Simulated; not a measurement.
# BP (F-43m): O_P, q = 0, part 2 of 2

How does the lattice of BP (F-43m) respond to O_P at charge 0, and which states lie at the filling edge? The model is a cell of 54 host atoms with 1 P taken out and 1 O put in.

Plane-wave PAW DFT, r2SCAN; relaxation and single points of a defect supercell.

So far: Starting point; Relaxation, r2SCAN.

### Step 2. Relaxation, r2SCAN (continued)

Level of this step: plane-wave PAW DFT, r2SCAN; relaxation of all atoms of a defect supercell; PAW set soft_1.

Step by step:

```csv
step,energy less that of the first step (eV),largest force component (eV/Å)
1,0.0000,1.7663
2,-1.1799,0.8423
3,-1.6416,0.7094
4,-1.9149,0.4507
5,-2.0113,0.0793
6,-2.0114,0.1095
7,-2.0133,0.0031
8,-2.0133,0.0031
```

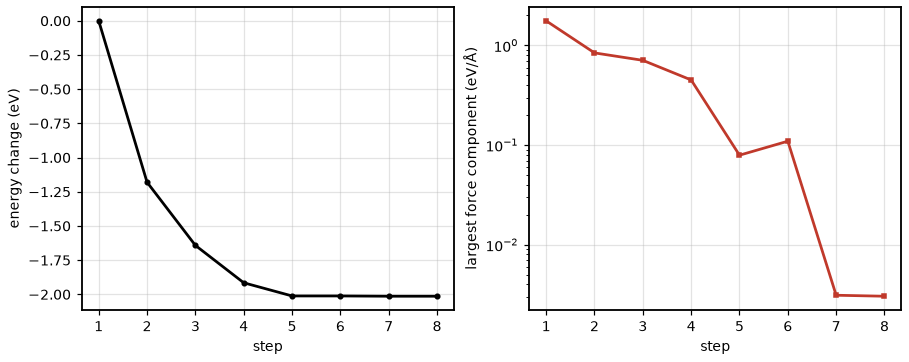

Energy and largest force along the relaxation.

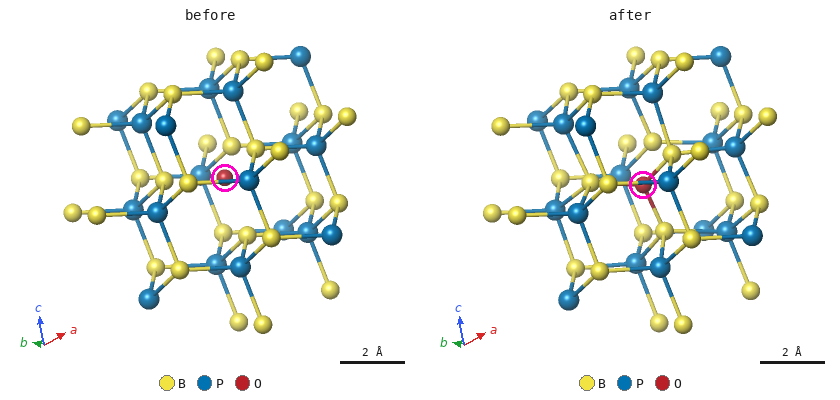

Before and after: the atoms that start within 5 Å of the centre. O10, which moves most, is ringed if it is among them.

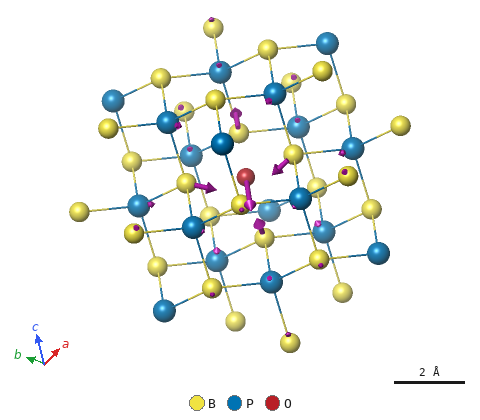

Displacements in the relaxation from the typed sites near the centre, exaggerated, the mean shift taken out; the longest in the cell stands for 0.41 Å.

The atoms that moved most (Å, from the sites as typed, ahead of the random displacement, the mean shift of all atoms taken out):

```csv
atom,dx,dy,dz,length
O10,-0.238,-0.238,-0.238,0.413
B35,0.167,0.167,0.167,0.289
B17,-0.190,0.071,0.072,0.215
B29,0.071,-0.190,0.071,0.215
B33,0.072,0.071,-0.190,0.215
P26,0.043,0.018,-0.050,0.068
P52,-0.050,0.043,0.018,0.068
P48,-0.050,0.018,0.043,0.068
```

The largest force component ends at 0.0031 eV/Å, within the tolerance of 0.02 eV/Å. The energy fell by 2.01 eV, counted from the randomly displaced start.

Neighbours of O10 at the end:

```csv
atom,distance (Å)
B17,1.660
B29,1.661
B33,1.661
B35,2.666
P46,2.873
P8,2.873
P4,2.873
P48,3.170
P52,3.170
P6,3.170
P26,3.170
P14,3.170
P22,3.170
```

### Step 3. Single point on the relaxed structure

This run also reports how far each state near the gap is spread, and the spin density at the nuclei.

The input, q0_M1.point/input.yaml:

```yaml
crystal:
  checkpoint: "../q0_M1.relax.run"
  host: checkpoint
basis:
  ecutwfc: 500
  xc_grid: 2
hamiltonian:
  xc: r2scan
  pseudopotentials: { kind: paw, paw: { folder: soft_1 } }
kpoints:
  mp_grid: { grid: [2, 2, 2], shift: [0.5, 0.5, 0.5] }
magnetization:
  spin_polarized: true
  initial_magnetization: 1
  spin_locking: { lock_magnetization: hard }
scf:
  occupations: { method: fixed }
  max_iter: 100
output:
  forces: true
  eigenvalues: true
  charged_corrections:
    epsilon: 9.31
    static_epsilon: 9.42
    defect_position: [0.25, 0.583333, 0.583333]
  eigenstates: { localisation: true }
  populations: true
  efg: {}
  band_densities: [{ bands: [v1, v1] }, { bands: [c1, c1] }]
  write_density: true
  write_potential: true
  volumetric_format: npy
  elf: true
checkpoint:
  read: "../q0_M1.relax.run"
  write: "../q0_M1.point.run"
  compress: false
  write_wavefunctions: false
  write_every: 100000
```

Started as:

```console
$ dft run input.yaml --threads 4 --pin off --max-ram 7536MiB --backend cpu --events-out ev --progress --plain --runs-dir out
```

Numbers of over 12 decimals in the logs are rounded to 6 here.

The log of the run:

```text
[...]
Warning: at least one further symmetry operation maps every atom of the structure, as the run holds it, onto an atom to within 2.35e-5 (fractional), and is not used: no operation is sought that the atoms, as the run holds them, miss by more than 2.00e-5, [...]
[...]
crystal.checkpoint: the structure is that of <dir>, a `relax` run, at its step 8: its result, under r2scan at a charge of 0 e; 54 atoms read, 0 with a starting moment; crystal.structure_sha256 for this input is
[...]
Crystal: 54 atoms, lattice volume = 630.129 Å³
Basis set: ecut = 500 eV, 16049 PW (Γ), exchange–correlation on 144×144×144 points (8 copies of the dense FFT grid, shifted against one another)
Bands: 163, of which v1, the nominal top of the filled ones, is band 109 counted from 1 (108 counted from 0)
Symmetry: 1 space group operations
[...]
k-points: 4 of 8 (time reversal used)
[...]
Stability of the state it starts from, as read at its close in the collinear treatment: not read, because the mixer in use, unlike msr1, does not test its closes by its own steps (another_mixer); its run was given moments
Starting moments: Σ|m| = 1 μB on 54 of 54 sites; this step starts from the density that it was given
[...]
SCF iter   1: F=—  HF=-24556.116830 eV  |F-HF|=—  |Δ(HF+E_count)|=         —  Δρ=9.79e-7 (↑9.60e-7 ↓9.79e-7)  dr2=2.41e-8  dr2_τ=2.25e-10  dr2_m=1.55e-11  M=1.000 μB ∫|m|=1.173 μB  β_m=1.20  ethr=3.52e-11  ⟨swp⟩=3.0  Hψ=3080  notcnv=0
[...]
SCF iter   2: F=-24556.116830 eV  HF=-24556.116830 eV  |F-HF|=6.68e-9  |Δ(HF+E_count)|=   5.42e-9  Δρ=7.61e-7 (↑7.51e-7 ↓7.61e-7)  dr2=1.51e-8  dr2_τ=1.36e-10  dr2_m=3.01e-12  M=1.000 μB ∫|m|=1.173 μB  ethr=1.11e-11  ⟨swp⟩=7.6  Hψ=5755  notcnv=0
SCF 1 converged in 2 iterations: F = -24556.116830 eV  dr2 = 1.51e-8
[...]
this state was not tested for a lower state beside it, because the mixer in use, unlike msr1, does not test its closes by its own steps (another_mixer; see scf.mixing.algorithm and scf.lower_state_search)
SCF converged after 2 iterations
Magnetization: 1.0000 μB (109.0000 up, 108.0000 down)
Absolute magnetization: 1.1758 μB (∫|ρ↑−ρ↓|, with the PAW one-centre terms)
[...]
Per-site moments (μB) at R_I (Å): [(0.00135047, 0.809961), (-9.162133737836095e-5, 0.808265), (0.000441177, 0.805574), [... 51 left out ...]
Free energy (F): -24556.116830 eV
[...]
Internal energy: -24556.116830 eV  (E = F + TS)
E sigma→0 (E₀):  -24556.116830 eV
Fermi energy:    9.567815 (↑ 9.567815, ↓ 8.717784) eV
[...]
--- Forces (eV/Å), atoms counted from 1 ---
  atom   1  B     -0.00043463    -0.00030024    -0.00043120
  atom   2  P     -0.00003290    -0.00060033    -0.00017954
  [... 3 atoms left out ...]
  atom   6  P     -0.00119990    -0.00165513    -0.00040445
  [... 3 atoms left out ...]
  atom  10  O     -0.00244842    -0.00214702    -0.00132824
  [... 3 atoms left out ...]
  atom  14  P     -0.00073909    -0.00020308    -0.00119135
  [... 2 atoms left out ...]
  atom  17  B     -0.00083286     0.00213216     0.00058079
  [... 4 atoms left out ...]
  atom  22  P     -0.00044253    -0.00125817    -0.00128140
  [... 3 atoms left out ...]
  atom  26  P     -0.00060120    -0.00025162    -0.00123316
  [... 2 atoms left out ...]
  atom  29  B      0.00195783    -0.00137012     0.00184759
  [... 3 atoms left out ...]
  atom  33  B      0.00129672     0.00233159    -0.00180316
  [... 1 atom left out ...]
  atom  35  B      0.00055179     0.00031107     0.00041839
  [... 12 atoms left out ...]
  atom  48  P     -0.00138749    -0.00087855    -0.00048477
  [... 6 atoms left out ...]
  max |Σ_I F_I| component: 2.15e-3 eV/Å
--- PAW observables at the nuclei: V_zz in 10²¹ V/m², potentials from the cell's mean, atoms counted from 1 ---
  [... 10 lines on atoms farther from the defect left out ...]
  atom   6  P  V_zz =    +1.334173   η = 0.7810   by run symmetry: allowed
            electrostatic potential = -1494.756144 V   contact ρ = 16084.537293 e/Å³   contact ρ_s (e/Å³): all electrons -0.013533, valence -0.012275
  [... 6 lines on atoms farther from the defect left out ...]
  atom  10  O  V_zz =   -15.993861   η = 0.0001   by run symmetry: allowed
[...]
atom  14  P  V_zz =    +1.333927   η = 0.7811   by run symmetry: allowed
[...]
atom  17  B  V_zz =    +1.450980   η = 0.2878   by run symmetry: allowed
[...]
atom  22  P  V_zz =    +1.334412   η = 0.7810   by run symmetry: allowed
[...]
atom  26  P  V_zz =    +1.333644   η = 0.7810   by run symmetry: allowed
[...]
atom  29  B  V_zz =    +1.452526   η = 0.2875   by run symmetry: allowed
[...]
atom  33  B  V_zz =    +1.452504   η = 0.2874   by run symmetry: allowed
[...]
atom  35  B  V_zz =    +0.759782   η = 0.0001   by run symmetry: allowed
[...]
atom  48  P  V_zz =    +1.333830   η = 0.7811   by run symmetry: allowed
[...]
--- Band table (eV; the first three rows and the last of 8) ---
[...]
[... further k-points left out ...]
--- Löwdin populations: 54 sites ---
  site symbol       q [e]    m [muB]
     0      B      3.6314     0.0025
     1      P      4.2988    -0.0001
  [... 3 atoms left out ...]
     5      P      4.3527    -0.0003
  [... 3 atoms left out ...]
     9      O      6.3403     0.0484
  [... 3 atoms left out ...]
    13      P      4.3527    -0.0003
  [... 2 atoms left out ...]
    16      B      3.2434     0.0259
  [... 4 atoms left out ...]
    21      P      4.3528    -0.0003
  [... 3 atoms left out ...]
    25      P      4.3527    -0.0003
  [... 2 atoms left out ...]
    28      B      3.2435     0.0259
  [... 3 atoms left out ...]
    32      B      3.2435     0.0259
  [... 1 atom left out ...]
    34      B      3.5760     0.6902
  [... 12 atoms left out ...]
    47      P      4.3528    -0.0003
  [... 6 atoms left out ...]
  spilling = 0.008259 (of n_electrons = 217.000000)
--- Band densities, each state counted as filled ---
  window                                       electrons  max residual (eV)  cut levels
  bands: [v1, v1]                    1.000000 + 1.000000             2.5e-5           0
  bands: [c1, c1]                    1.000000 + 1.000000             2.4e-5           1
```

The job ended after 62 s (4 threads of Arm Neoverse V1, shared host; peak memory 3 GiB).

From eigenstates.tsv, first k-point; energies on the run's zero. The participation number counts the atoms that a state is spread over, of 54; bands count from 0.

```csv
spin,band,energy (eV),occupation,participation,largest share on,share
down,102,7.584,1.00,45.9,P6,0.03
down,103,7.816,1.00,48.6,B27,0.03
down,104,7.816,1.00,48.6,B3,0.03
down,105,8.052,1.00,51.1,O10,0.03
down,106,8.718,1.00,50.1,B21,0.03
down,107,8.718,1.00,50.1,B9,0.03
down,108,10.079,0.00,21.6,B35,0.12
down,109,10.915,0.00,53.1,P44,0.02
down,110,10.915,0.00,53.1,P2,0.02
down,111,11.009,0.00,46.4,B35,0.07
down,112,11.282,0.00,50.1,P30,0.03
up,103,7.797,1.00,48.7,B27,0.03
up,104,7.797,1.00,48.7,B3,0.03
up,105,7.990,1.00,49.1,B35,0.03
up,106,8.701,1.00,50.0,B21,0.03
up,107,8.701,1.00,50.0,B9,0.03
up,108,9.306,1.00,7.0,B35,0.35
up,109,10.666,0.00,27.9,B35,0.09
up,110,10.906,0.00,53.1,P44,0.02
up,111,10.906,0.00,53.1,P2,0.02
up,112,11.162,0.00,47.9,P36,0.03
up,113,11.274,0.00,50.1,P30,0.03
```

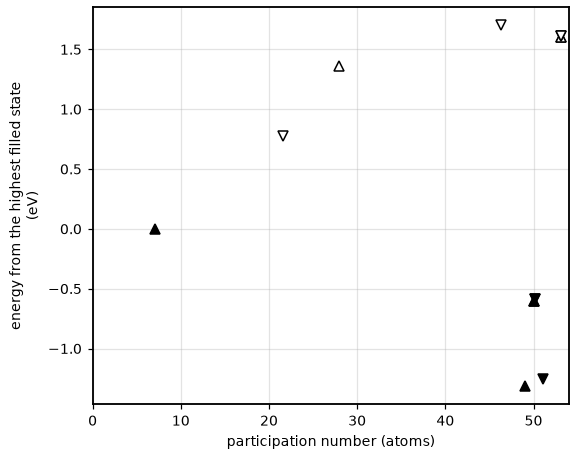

States next to the filling edge at the first k-point: energy against spread. Filled marks are occupied, open marks empty; triangles up and down are the spins.

Under r2SCAN at the first k-point of a 2×2×2 shifted mesh, the highest filled state is spin up, spread over 7 of 54 atoms, and the lowest empty one, 0.77 eV above it, is spin down, spread over 22 of 54 atoms.

Löwdin populations of the atoms near the centre, and their excess over far atoms of the same element, which can also hold differences between inequivalent host sites (the log counts sites from 0):

```csv
atom,distance from the centre (Å),electrons,excess
O10,0.41,6.340,-
B29,1.77,3.243,-0.381
B33,1.77,3.243,-0.381
B17,1.78,3.243,-0.381
B35,2.25,3.576,-0.049
P22,3.14,4.353,0.052
P26,3.14,4.353,0.052
P6,3.14,4.353,0.052
```

The largest moments in the atoms' spheres: B35 0.26, O10 0.04, B53 0.02, B31 0.02, B23 0.02, B29 0.01 μB.

Contact couplings A = (2/3) μ0 ge μB gN μN ρs / (2S h), for each element's most abundant magnetic isotope:

```csv
atom,isotope,distance from the centre (Å),contact spin density (e/Å³),A (MHz)
O10,17O,0.41,1.65,-148.0
B35,11B,2.25,0.615,130.7
P12,31P,3.24,-0.275,-73.9
P16,31P,3.24,-0.275,-73.8
P28,31P,3.23,-0.275,-73.8
B53,11B,4.91,0.156,33.1
B31,11B,4.90,0.156,33.1
B23,11B,4.90,0.156,33.1
P4,31P,3.20,0.101,27.1
P8,31P,3.20,0.101,27.1
```

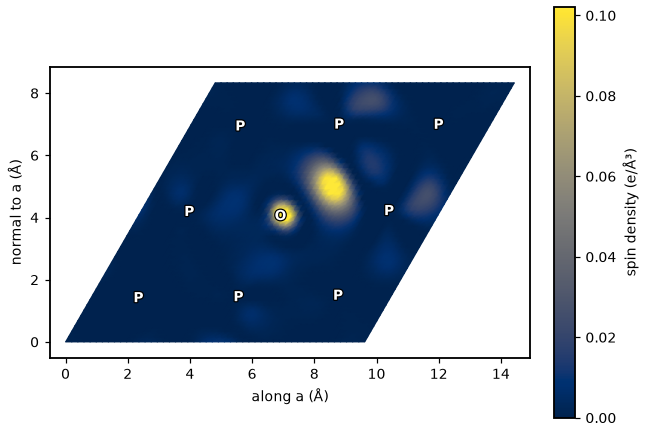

Spin density in the ac plane at fractional y = 0.583, through the centre, with atoms of P and O within 0.45 Å of it.

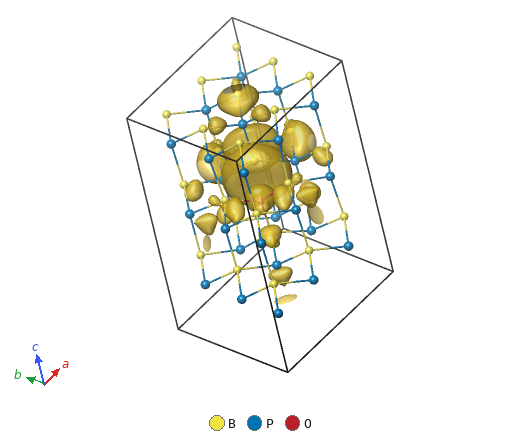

Surface of spin density = 0.0058 e/Å³, which holds about 70 % of the integral of its size.

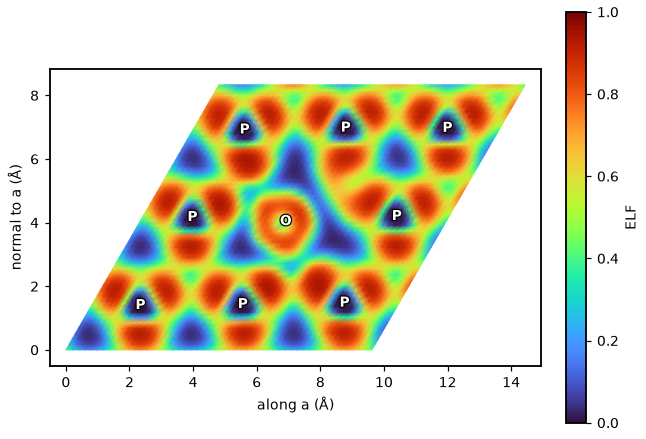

ELF in the ac plane at fractional y = 0.583, through the centre, with atoms of P and O within 0.45 Å of it. It is the smooth field of the valence electrons, not physical close to the nuclei.

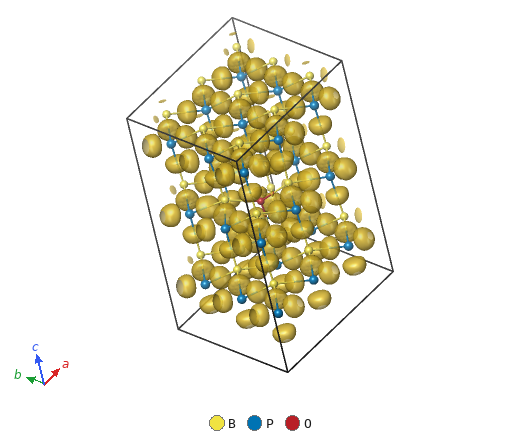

Surface of ELF = 0.85.

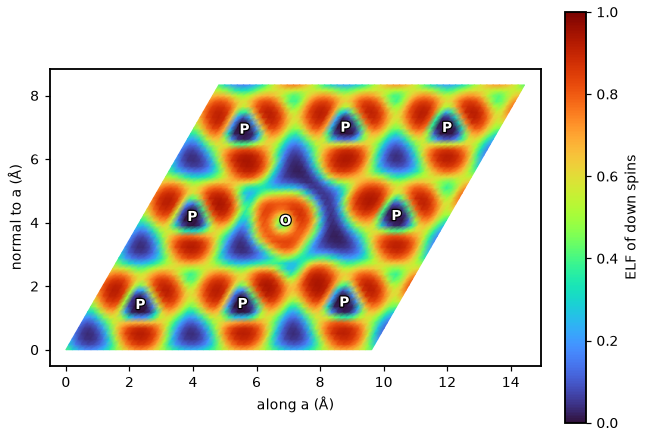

ELF of down spins in the ac plane at fractional y = 0.583, through the centre, with atoms of P and O within 0.45 Å of it. It is the smooth field of the valence electrons, not physical close to the nuclei.

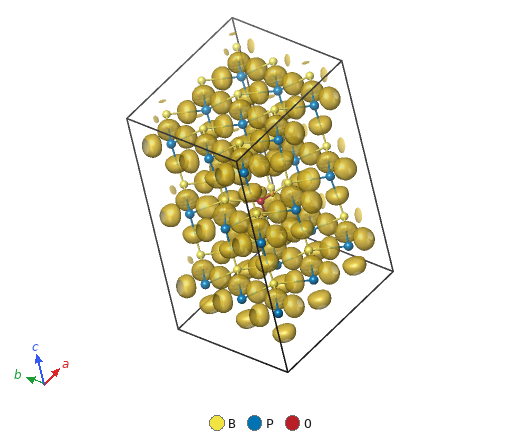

Surface of ELF of down spins = 0.85.

From the caveats of place-levels on the r2SCAN run of this state at a 2×2×2 shifted mesh, each cut to its opening words:

- charge 0 (1 μB): its alignment with the host at atomic sites is doubtful: the mean over the far sites moves by -0.1521 eV from their farther parts to their nearer, more than [...]
- charge 0 (1 μB): flagged: stability check not made

### Step 4. What came out

```yaml
charge: 0
total_moment: 1.00 μB, locked in the input
energy_gained_in_the_first_finished_relaxation_of_this_state_as_set_up: 2.01 eV, from the randomly displaced start
largest_displacement_from_the_ideal_sites: 0.41 Å
neighbours_of_o10: B 1.66, B 1.66, B 1.66, B 2.67, P 2.87, P 2.87, P 2.87 Å
move_of_o10_off_its_site: 0.41 Å
highest_filled_state_at_the_first_k_point: spin up, spread over 7 of 54 atoms
lowest_empty_state_at_the_first_k_point: 0.77 eV above it, spin down, spread over 22 of 54 atoms
largest_contact_hyperfine_coupling: -148 MHz (17O, O10)
```

In words: At charge 0 the cell relaxes by 2.01 eV from its start (a figure that depends in part on that start) in its first finished relaxation; after the last one (r2SCAN) atoms stand up to 0.41 Å from the ideal sites; at the first k-point the highest filled state is spread over 7 of 54 atoms and the lowest empty one lies 0.77 eV above it. place-levels (r2SCAN) holds charge 0 at 1 μB, and puts (+1/0) at 0.39 eV and (0/−1) at 1.39 eV above the valence top, with a gap of 1.41 eV. The energy fell by 2.013 eV from the randomly displaced start; against the sites as typed, O10 ends farthest off, by 0.41 Å, once the mean shift is taken out. Limits: r2SCAN makes the gap too small and tends to spread out bound carriers.

[Logs are printed without paths, hosts, clocks, repeated set-up lines and the standing remarks that a program may print on its own settings, such as how far it seeks lower states.]

[Hosts, paths, dates, database ids (printed as entryN), source tags and the programs' standing remarks are cut or masked in the printed files.]

[A defect's name tells the site on which it was built; relaxed atoms can leave that site.]

[For some hosts the program warned that the k-mesh of the response run may be too coarse for force constants and the static dielectric constant; such warnings are not shown here.]
